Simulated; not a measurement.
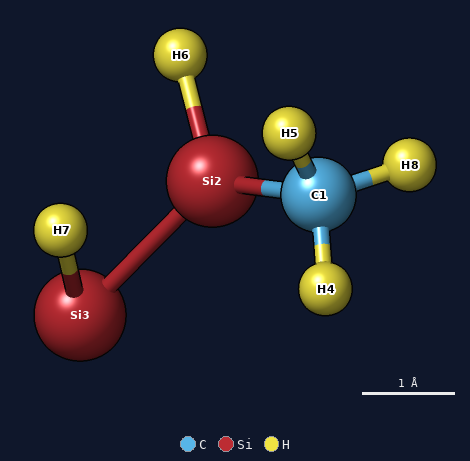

*The structure (ball-and-stick view, seen at a tilt; atoms are numbered from 1 in the order of the input).*

Bond lengths as drawn: C–H 1.09 to 1.10 Å, C–Si 1.84 Å, H–Si 1.49 to 1.69 Å and Si–Si 2.27 Å.

**Run report: CH$_{5}$Si$_{2}$ (charge +1), single-point calculation**

CH$_{5}$Si$_{2}$, charge +1, computed with RKS PBE-D4/def2-TZVPP.

The geometry comes from this level: PBE0-D4/def2-TZVP.

### The input
```yaml
crystal:
  periodic: [false, false, false]
  atoms:
    - {symbol: C, position_ang: [-1.088222, 0.727910, -0.630818]}
    - {symbol: Si, position_ang: [0.124683, 0.389278, 0.715320]}
    - {symbol: Si, position_ang: [1.117570, -1.513468, 1.465350]}
    - {symbol: H, position_ang: [-1.477082, -0.185396, -1.080598]}
    - {symbol: H, position_ang: [-0.624089, 1.357543, -1.394634]}
    - {symbol: H, position_ang: [0.882233, 1.546285, 1.267532]}
    - {symbol: H, position_ang: [1.524912, -0.549945, 0.132965]}
    - {symbol: H, position_ang: [-1.920752, 1.287766, -0.189645]}
basis:
  gaussian: {orbitals: def2-TZVPP}
total_charge: 1
hamiltonian: {xc: pbe, dispersion: d4}
```

Machine: 2 threads of Arm Neoverse V1, 23 GiB of memory available, shared host.

Run as:
```bash
dft run in.yaml --threads 2 --pin off --events-out ev --progress --plain --max-ram 4352MiB
```

### Output
```
Functional definition: PBE
  name "PBE"
  cite "Perdew, Burke & Ernzerhof, Phys. Rev. Lett. 77, 3865 (1996) doi:10.1103/PhysRevLett.77.3865"
  parent pbe
  parameter kappa = 0.804
  parameter beta = 0.06672455060314922
  exchange = pbe_x(kappa = kappa, mu = beta*pi^2/3)
  correlation = pbe_c(beta = beta)
1051 factors; their error is unknown
mean field evaluation 1: about -16837.4534 eV, gradient 8.5e1 eV
mean field evaluation 2: about -16648.6645 eV, gradient 1.9e2 eV
mean field evaluation 4: about -16851.4924 eV, gradient 3.1e1 eV
mean field evaluation 8: about -16855.4522 eV, gradient 3.0e-1 eV
mean field evaluation 16: about -16855.4134 eV, gradient 1.1e-4 eV
mean field -16855.41340903 eV, -619.4250177722 hartree, gradient 2.3e-5 eV, S^2 0.000000; 0 other end points of the search recorded, 0 dependent functions left out
reference -16855.41344896 eV, -619.4250192396 hartree; 19, 19 occupied and 166, 166 virtual orbitals, 1051 factors
Total energy: -16855.55151101 eV, -619.4300929265 hartree
```

### Results in brief

```json
{"quantity": "outcome", "value": "converged"}
{"quantity": "total energy", "value": "−16855.5515 eV"}
{"quantity": "mean-field energy", "value": "−16855.4134 eV"}
{"quantity": "dispersion energy", "value": "−0.1381 eV"}
{"quantity": "SCF solution under orbital rotations", "value": "stable"}
{"quantity": "wall time", "value": "1.9 s (CPU time 3.5 s)"}
{"quantity": "peak memory", "value": "0.18 GiB"}
```
